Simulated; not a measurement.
# TiO₂ seen along its three axes

Rutile (TiO₂) in the tetragonal space group P4₂/mnm; a = 4.643 Å and c = 2.964 Å. The picture shows the structure after relaxing cell and atoms with PBE.

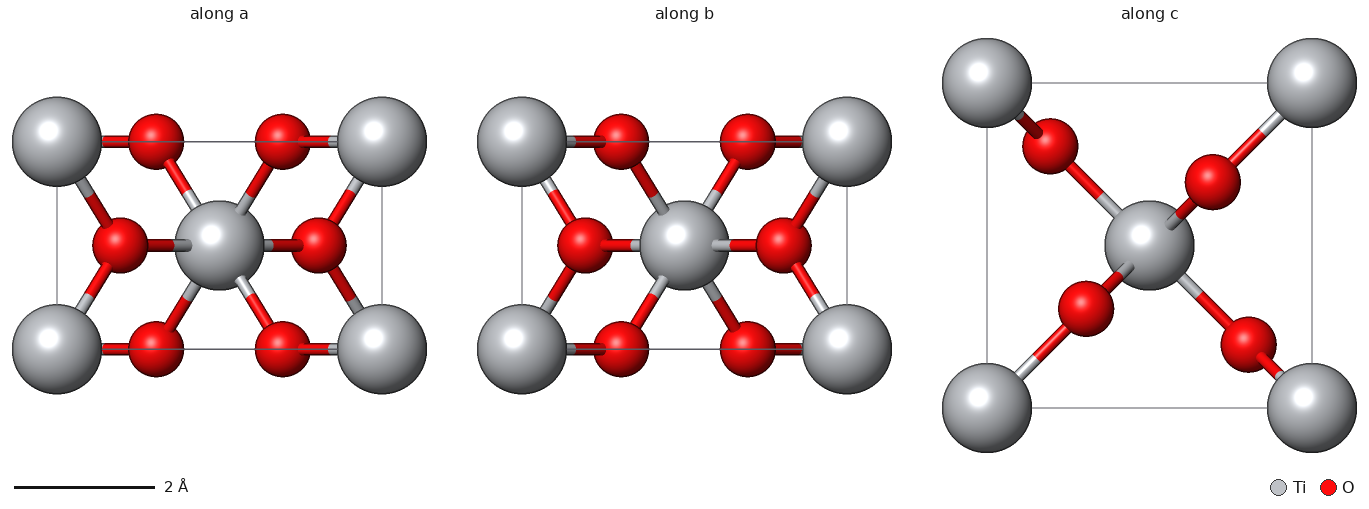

Down c the outline of the cell is a square, 4.64 Å on a side. The other two views show the cell's height c = 2.96 Å.

Atoms that lie behind one another merge in such a view: the 15 balls drawn show at 11 places down a, 11 places down b and 9 places down c.

Cost of the run (cell relaxation, PBE, TiO2, 6 atoms, k-mesh 8×8×8, cutoff 420 eV): 19 s of wall time on 4 threads of Arm Neoverse V2, shared host.
